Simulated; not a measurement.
Single-point calculation, with input and output: As2S

The run: single-point calculation of As2S. Method and program: RKS PBE0-d3bjatm/cc-pVTZ-DK.

Some settings of this run were made unusual or wrong on purpose. The geometry comes from this level: PBE0-D4/def2-TZVP.

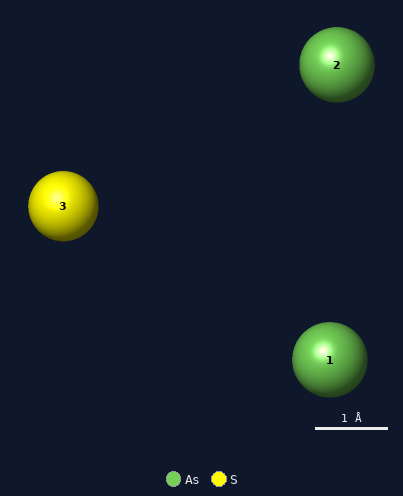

Fig. 1: The input geometry (ball-and-stick view, seen on its broad side; atoms are numbered from 1 in the order of the input).

**The input**
```yaml
crystal:
  periodic: [false, false, false]
  atoms:
    - {symbol: As, position_ang: [-1.565334, 1.804098, 0.456278]}
    - {symbol: As, position_ang: [2.305014, 0.296957, 0.731846]}
    - {symbol: S, position_ang: [-0.739679, -2.101055, -1.188124]}
basis:
  gaussian: {orbitals: cc-pVTZ-DK}
hamiltonian: {xc: {name: PBE0}, dispersion: d3bjatm}
scf: {lower_state_search: full}
```

Hardware: 4 threads of Arm Neoverse N1, 23 GiB of memory available, shared host.

Run as:
```bash
dft run in.yaml --threads 4 --pin off --events-out ev --progress --plain --max-ram 3916MiB
```

**The program's output**
```
Functional definition: PBE0
  name "PBE0"
  cite "Adamo & Barone, J. Chem. Phys. 110, 6158 (1999) doi:10.1063/1.478522"
  cite "Perdew, Burke & Ernzerhof, Phys. Rev. Lett. 77, 3865 (1996) doi:10.1103/PhysRevLett.77.3865"
  parent pbe
  parameter a = 0.25
  parameter kappa = 0.804
  parameter beta = 0.06672455060314922
  exchange = (1 - a)*pbe_x(kappa = kappa, mu = beta*pi^2/3) + a*exact_x
  correlation = pbe_c(beta = beta)
763 factors; integrals over basis functions are off by at most 4.3e-4 eV
mean field evaluation 1: about -133857.2284 eV, gradient 4.7e1 eV
mean field evaluation 2: about -133857.2283 eV, gradient 4.7e1 eV
mean field evaluation 4: about -133832.6278 eV, gradient 8.9e1 eV
mean field evaluation 8: about -133866.1685 eV, gradient 3.4e1 eV
mean field evaluation 16: about -133874.3682 eV, gradient 7.0e-2 eV
mean field evaluation 32: about -133861.3741 eV, gradient 5.0e1 eV
mean field evaluation 64: about -133874.0201 eV, gradient 1.4e-1 eV
mean field evaluation 96: about -133874.0129 eV, gradient 5.9e-1 eV
mean field evaluation 128: about -133874.3703 eV, gradient 2.8e-6 eV
mean field evaluation 160: about -133874.3428 eV, gradient 1.8e-1 eV
mean field evaluation 192: about -133873.1761 eV, gradient 1.3e1 eV
mean field evaluation 224: about -133873.9631 eV, gradient 7.0e-1 eV
mean field evaluation 256: about -133834.8185 eV, gradient 3.6e1 eV
mean field -133874.37033953 eV, -4919.7923666703 hartree, gradient 2.5e-6 eV, S^2 0.000000; 12 other end points of the search recorded, 0 dependent functions left out
reference -133874.37036498 eV, -4919.7923676056 hartree; 41, 41 occupied and 79, 79 virtual orbitals, 763 factors
Total energy: -133874.43525881 eV, -4919.7947524099 hartree
Relativity: scalar
```

**What the run reported**

```tsv
quantity	value
outcome	converged
total energy	−133874.4353 eV
mean-field energy	−133874.3704 eV
dispersion energy	−0.0649 eV
SCF solution under orbital rotations	stable
wall time	34 s (CPU time 2.1 min)
peak memory	0.29 GiB
```

**What went wrong**

A setting was made wrong on purpose: the coordinates are scaled as if typed in the wrong unit. The program still converged, but the numbers can't be taken as results for the intended system.
